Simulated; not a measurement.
Single-point calculation of CrO$_{2}$ (part 1 of 2)

System: CrO$_{2}$ (12 atoms in the cell).
Method: DFT PBE+U, scalar-relativistic, plane waves, PAW, Ueff = 3.7 eV on Cr d, spin-polarised.

The structure derives from an entry of the Crystallography Open Database. Figures and captions count atoms from 1; the log counts them from 0 in places.

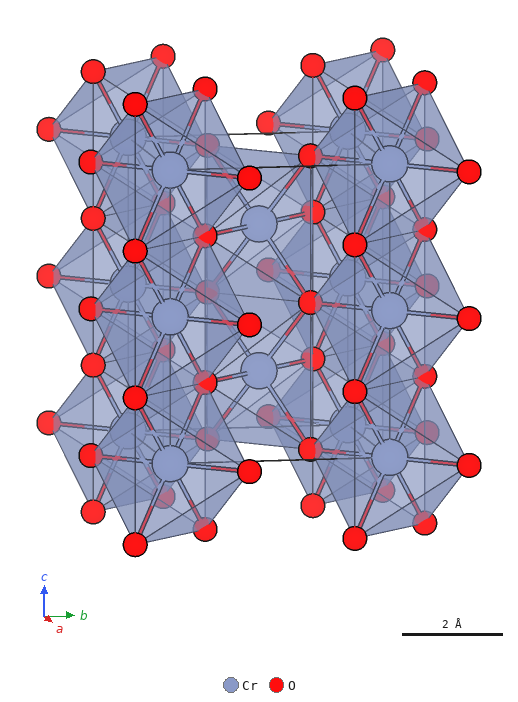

*The structure as given in the input (polyhedral view of the cell of the calculation, seen slightly off an axis; polyhedra are completed across the faces of the cell).*

### Input
```yaml
crystal:
  lattice:
    - [4.4786656976, 0.0, 0.0]
    - [0.0, 4.4786656976, 0.0]
    - [0.0, 0.0, 5.9453993412]
  atoms:
    - { symbol: Cr, position: [0.0, 0.0, 0.0], spin: 2.0 }
    - { symbol: Cr, position: [0.5, 0.5, 0.25], spin: 2.0 }
    - { symbol: O, position: [0.3031768207, 0.3031768207, 0.0] }
    - { symbol: O, position: [0.1968231793, 0.8031768207, 0.25] }
    - { symbol: O, position: [0.6968231793, 0.6968231793, 0.0] }
    - { symbol: O, position: [0.8031768207, 0.1968231793, 0.25] }
    - { symbol: Cr, position: [0.0, 0.0, 0.5], spin: -2.0 }
    - { symbol: Cr, position: [0.5, 0.5, 0.75], spin: -2.0 }
    - { symbol: O, position: [0.3031768207, 0.3031768207, 0.5] }
    - { symbol: O, position: [0.1968231793, 0.8031768207, 0.75] }
    - { symbol: O, position: [0.6968231793, 0.6968231793, 0.5] }
    - { symbol: O, position: [0.8031768207, 0.1968231793, 0.75] }
basis:
  ecutwfc: 420
  ecutrho_ratio: 4
kpoints:
  mp_grid: { grid: [3, 3, 3] }
hamiltonian:
  xc: pbe
  hubbard: { sites: [{ species: Cr, l: d, u_eff: 3.7 }] }
scf:
  occupations: { method: gaussian, width: 0.05 }
output:
  forces: true
  stress: true
  eigenvalues: true
  populations: true
  hubbard: { sites: [{ species: Cr, l: d }] }
magnetization:
  spin_polarized: true
```

Machine: 4 threads of Arm Neoverse V2, 24 GiB of memory available, shared host.

Command:
```bash
dft run input.yaml --threads 4 --pin off --max-ram 10240MiB --backend cpu --events-out ev --progress --plain --runs-dir out
```

### What the program printed
```
Cr: projections on atomic orbitals take those of the free atom [Ne] 3s2 3p6 3d5 4s1, of charge +0.00 (hamiltonian.pseudopotentials.projection_atoms); the dataset's partial waves leave at most 7.0e-7 of an orbital's norm unspanned inside its sphere
O: projections on atomic orbitals take those of the free atom [He] 2s2 2p4, of charge +0.00 (hamiltonian.pseudopotentials.projection_atoms); the dataset's partial waves leave at most 1.9e-8 of an orbital's norm unspanned inside its sphere
Engine: dft, aarch64-unknown-linux-gnu
Pseudopotentials: kind: paw
Pseudopotential: Cr, paw, valence charge 14, recommended cutoff 420 eV (normal), Cr.paw
Pseudopotential: O, paw, valence charge 6, recommended cutoff 420 eV (normal), O.paw
Functional definition: PBE
  parameter kappa = 0.804
  parameter beta = 0.06672455060314922
  exchange = pbe_x(kappa = kappa, mu = beta*pi^2/3)
  correlation = pbe_c(beta = beta)
Crystal: 12 atoms, lattice volume = 119.255 Å³
Basis set: ecut = 420 eV, 2363 PW (Γ), exchange–correlation on 60×60×80 points (8 copies of the dense FFT grid, shifted against one another)
Bands: 68, of which v1, the nominal top of the filled ones, is band 52 counted from 1 (51 counted from 0)
Symmetry: 8 space group operations
Space group: P-421m (ITA 113), of the structure as read, at distance tolerance 4.9e-5 Å
Magnetic group: BNS 113.272 (UNI 932), of the structure as read, at distance tolerance 4.9e-5 Å
k-points: 6 of 27 (time reversal used)
Non-local potential: Cr, projectors of the file, l = 0: 3, l = 1: 2, l = 2: 3, l = 3: 1
Non-local potential: O, projectors of the file, l = 0: 2, l = 1: 2, l = 2: 1
PAW form: soft (Blöchl's): semilocal exchange-correlation on the pseudo side does not see the compensation charge
PAW one-centre angular grid: Cr, 590 points (default); XC on 64 Gauss nodes
PAW one-centre angular grid: O, 110 points (default); XC on 64 Gauss nodes
Initial density: superposition of atomic densities (chi_scale 0.1, normalization cell, long waves kept (reshape's long-wave potential 0.00 eV rms))
Starting moments: Σ|m| = 8 μB on 4 of 12 sites
Starting magnetic order: antiferromagnet; a translation exchanges its spin sublattices: spin-degenerate at every k-point
Initial wavefunctions: pseudopotential atomic-orbital guess
Functional: x = pbe(κ = 0.804, μ = 0.2195149727645171), c = pbe(β = 0.06672455060314922)
SCF iter   1: F=—  HF=-18036.883666 eV  |F-HF|=—  |Δ(HF+E_count)|=         —  Δρ=5.57e-2 (↑5.57e-2 ↓5.57e-2)  dr2=1.12e1  dr2_m=7.83e-1  M=0.000 μB ∫|m|=9.536 μB  β_m=1.00  ethr=3.10e-3  ⟨swp⟩=5.0  Hψ=1307  notcnv=0  defer=6
preconditioner: auto → Resta (q_TF=auto, 2.667 Å⁻¹)  ε∞=9.3  [insulator: Δε(μ)=0.171 eV  Ē_g=10.010 eV  σ=0.050 eV  W_gap=0.85  n_scr=36 (ndim 8)  ℏωp=28.9 eV  f_vac=0.000  D(μ)=3.80/eV (n_scr^D=28)  ε∞_Penn≈9.3]
spin=Collinear: Resta preconditioning applied to the charge; magnetization (m = ρ↑ − ρ↓) channel mixes plain (no charge-response kernel on spin).
SCF iter   2: F=—  HF=-18038.189013 eV  |F-HF|=—  |Δ(HF+E_count)|=    1.31e0  Δρ=2.34e-2 (↑2.34e-2 ↓2.34e-2)  dr2=7.45e-1  dr2_m=1.74e-1  M=0.000 μB ∫|m|=10.524 μB  β_m=1.00  ethr=3.10e-3  ⟨swp⟩=2.0  Hψ=766  notcnv=0  defer=56
SCF iter   3: F=—  HF=-18039.162789 eV  |F-HF|=—  |Δ(HF+E_count)|=   9.74e-1  Δρ=1.52e-2 (↑1.52e-2 ↓1.52e-2)  dr2=5.27e-1  dr2_m=9.57e-3  M=0.000 μB ∫|m|=10.691 μB  β_m=1.00  ethr=7.16e-4  ⟨swp⟩=2.0  Hψ=501  notcnv=0  defer=57
SCF iter   4: F=—  HF=-18039.869302 eV  |F-HF|=—  |Δ(HF+E_count)|=   7.07e-1  Δρ=7.93e-3 (↑7.93e-3 ↓7.93e-3)  dr2=2.19e-1  dr2_m=1.24e-2  M=0.000 μB ∫|m|=10.938 μB  β_m=1.00  ethr=5.07e-4  ⟨swp⟩=3.2  Hψ=717  notcnv=0  defer=57
SCF iter   5: F=—  HF=-18040.188685 eV  |F-HF|=—  |Δ(HF+E_count)|=   3.19e-1  Δρ=2.60e-3 (↑2.60e-3 ↓2.60e-3)  dr2=1.49e-2  dr2_m=2.15e-3  M=0.000 μB ∫|m|=10.886 μB  β_m=0.30  ethr=2.11e-4  ⟨swp⟩=2.2  Hψ=531  notcnv=0  defer=57
SCF iter   6: F=—  HF=-18040.401923 eV  |F-HF|=—  |Δ(HF+E_count)|=   2.13e-1  Δρ=1.80e-3 (↑1.80e-3 ↓1.80e-3)  dr2=3.09e-3  dr2_m=2.48e-3  M=0.000 μB ∫|m|=10.920 μB  β_m=1.00  ethr=1.43e-5  ⟨swp⟩=2.2  Hψ=738  notcnv=0  defer=62
SCF iter   7: F=—  HF=-18040.517739 eV  |F-HF|=—  |Δ(HF+E_count)|=   1.16e-1  Δρ=1.70e-3 (↑1.70e-3 ↓1.70e-3)  dr2=7.66e-3  dr2_m=7.79e-4  M=0.000 μB ∫|m|=10.902 μB  β_m=0.30  ethr=2.97e-6  ⟨swp⟩=2.0  Hψ=688  notcnv=0  defer=65
SCF iter   8: F=—  HF=-18040.582586 eV  |F-HF|=—  |Δ(HF+E_count)|=   6.48e-2  Δρ=9.15e-4 (↑9.15e-4 ↓9.15e-4)  dr2=8.11e-5  dr2_m=8.54e-4  M=0.000 μB ∫|m|=10.910 μB  β_m=0.30  ethr=2.97e-6  ⟨swp⟩=2.2  Hψ=660  notcnv=0  defer=65
SCF iter   9: F=—  HF=-18040.619325 eV  |F-HF|=—  |Δ(HF+E_count)|=   3.67e-2  Δρ=1.20e-3 (↑1.20e-3 ↓1.20e-3)  dr2=1.97e-3  dr2_m=1.05e-3  M=0.000 μB ∫|m|=10.891 μB  β_m=0.30  ethr=7.80e-8  ⟨swp⟩=2.3  Hψ=719  notcnv=0  defer=65
SCF iter  10: F=—  HF=-18040.640236 eV  |F-HF|=—  |Δ(HF+E_count)|=   2.09e-2  Δρ=1.05e-3 (↑1.05e-3 ↓1.05e-3)  dr2=9.85e-4  dr2_m=9.47e-4  M=0.000 μB ∫|m|=10.884 μB  β_m=0.30  ethr=7.80e-8  ⟨swp⟩=2.7  Hψ=723  notcnv=0  defer=65
SCF iter  11: F=—  HF=-18040.652377 eV  |F-HF|=—  |Δ(HF+E_count)|=   1.21e-2  Δρ=1.08e-3 (↑1.08e-3 ↓1.08e-3)  dr2=1.60e-3  dr2_m=8.71e-4  M=0.000 μB ∫|m|=10.871 μB  β_m=0.30  ethr=7.80e-8  ⟨swp⟩=2.3  Hψ=647  notcnv=0  defer=65
SCF iter  12: F=—  HF=-18040.659260 eV  |F-HF|=—  |Δ(HF+E_count)|=   6.88e-3  Δρ=9.20e-4 (↑9.20e-4 ↓9.20e-4)  dr2=1.56e-3  dr2_m=5.50e-4  M=0.000 μB ∫|m|=10.882 μB  β_m=0.30  ethr=7.80e-8  ⟨swp⟩=3.0  Hψ=737  notcnv=0  defer=65
SCF iter  13: F=—  HF=-18040.663240 eV  |F-HF|=—  |Δ(HF+E_count)|=   3.98e-3  Δρ=7.58e-4 (↑7.58e-4 ↓7.58e-4)  dr2=2.73e-4  dr2_m=5.56e-4  M=0.000 μB ∫|m|=10.860 μB  β_m=0.30  ethr=7.80e-8  ⟨swp⟩=2.8  Hψ=686  notcnv=0  defer=65
SCF iter  14: F=—  HF=-18040.665733 eV  |F-HF|=—  |Δ(HF+E_count)|=   2.49e-3  Δρ=6.06e-4 (↑6.06e-4 ↓6.06e-4)  dr2=1.75e-4  dr2_m=3.62e-4  M=0.000 μB ∫|m|=10.859 μB  β_m=0.30  ethr=7.80e-8  ⟨swp⟩=2.2  Hψ=688  notcnv=0  defer=65
SCF iter  15: F=—  HF=-18040.667249 eV  |F-HF|=—  |Δ(HF+E_count)|=   1.52e-3  Δρ=5.22e-4 (↑5.22e-4 ↓5.22e-4)  dr2=2.49e-5  dr2_m=2.92e-4  M=0.000 μB ∫|m|=10.850 μB  β_m=0.30  ethr=7.80e-8  ⟨swp⟩=2.0  Hψ=545  notcnv=0  defer=65
Mixer restart at iter 15: flushing history
spin-set hold released at iteration 15 (site moments' squared step at or under half its running peak, from the soft ceiling on): the magnetisation degrees of freedom join the quasi-Newton model from the next iteration; the mixer history was flushed
SCF iter  16: F=—  HF=-18040.668232 eV  |F-HF|=—  |Δ(HF+E_count)|=   9.84e-4  Δρ=4.96e-4 (↑4.96e-4 ↓4.96e-4)  dr2=4.24e-5  dr2_m=2.56e-4  M=0.000 μB ∫|m|=10.840 μB  β_m=0.65  ethr=2.39e-8  ⟨swp⟩=2.0  Hψ=597  notcnv=0  defer=65
SCF iter  17: F=—  HF=-18040.669798 eV  |F-HF|=—  |Δ(HF+E_count)|=   1.57e-3  Δρ=3.79e-4 (↑3.79e-4 ↓3.79e-4)  dr2=3.08e-4  dr2_m=6.50e-5  M=0.000 μB ∫|m|=10.822 μB  β_m=0.73  ethr=2.39e-8  ⟨swp⟩=3.0  Hψ=784  notcnv=0  defer=65
SCF iter  18: F=—  HF=-18040.670211 eV  |F-HF|=—  |Δ(HF+E_count)|=   4.12e-4  Δρ=3.48e-4 (↑3.48e-4 ↓3.48e-4)  dr2=2.42e-4  dr2_m=7.18e-5  M=0.000 μB ∫|m|=10.790 μB  β_m=0.87  ethr=2.39e-8  ⟨swp⟩=2.8  Hψ=701  notcnv=0  defer=65
SCF iter  19: F=—  HF=-18040.670286 eV  |F-HF|=—  |Δ(HF+E_count)|=   7.53e-5  Δρ=1.61e-4 (↑1.61e-4 ↓1.61e-4)  dr2=4.96e-5  dr2_m=1.42e-5  M=0.000 μB ∫|m|=10.776 μB  β_m=0.93  ethr=2.39e-8  ⟨swp⟩=2.0  Hψ=707  notcnv=0  defer=65
SCF iter  20: F=—  HF=-18040.670318 eV  |F-HF|=—  |Δ(HF+E_count)|=   3.23e-5  Δρ=6.89e-5 (↑6.89e-5 ↓6.89e-5)  dr2=8.57e-6  dr2_m=2.90e-6  M=0.000 μB ∫|m|=10.765 μB  β_m=0.97  ethr=2.39e-8  ⟨swp⟩=2.0  Hψ=645  notcnv=0  defer=65
SCF iter  21: F=—  HF=-18040.670325 eV  |F-HF|=—  |Δ(HF+E_count)|=   6.21e-6  Δρ=1.78e-5 (↑1.78e-5 ↓1.78e-5)  dr2=8.76e-7  dr2_m=1.22e-7  M=0.000 μB ∫|m|=10.759 μB  β_m=0.98  ethr=8.24e-9  ⟨swp⟩=2.0  Hψ=645  notcnv=0  defer=65
SCF iter  22: F=-18040.670325 eV  HF=-18040.670325 eV  |F-HF|=3.67e-9  |Δ(HF+E_count)|=   2.00e-7  Δρ=1.86e-6 (↑1.86e-6 ↓1.86e-6)  dr2=2.48e-9  dr2_m=2.56e-9  M=0.000 μB ∫|m|=10.758 μB  ethr=9.62e-11  ⟨swp⟩=8.2  Hψ=1909  notcnv=0
SCF 1 converged in 22 iterations: F = -18040.670325 eV  dr2 = 2.48e-9
  greatest PAW one-centre occupation: 1.000 electrons in one spin orbital (limit 2), on the Cr atom at site 7 (counted from 0), in its partial waves of l = 0
Symmetry: 2 space group operations
k-points: 10 of 27 (time reversal used)
Initial density: read from a saved state, or passed on in memory by an earlier SCF of this step, an earlier step, the calling program or the single point that the run made first
Starting moments: Σ|m| = 8 μB on 4 of 12 sites; this step starts from the density that it was given
Initial wavefunctions: those read from a saved state, or passed on in memory by an earlier step or the calling program
the translation (0, 0, 0.5) carries every atom to within crystal.symmetry.tolerance of an atom of its element with the starting moment reversed, but both spin channels are solved: the run starts from a saved state that isn't shown to keep it, or this solve from the single point that its walk made first
iter 1 solved again at ethr=2.39e-12 eV; its pass at ethr=9.62e-7 eV (dr2=2.48e-9 eV) is discarded
```

Cost: the PBE+U single point behind this (12 atoms in its input) took 18 s on 4 threads of Arm Neoverse V2. The machine was shared, and the program was a development build.
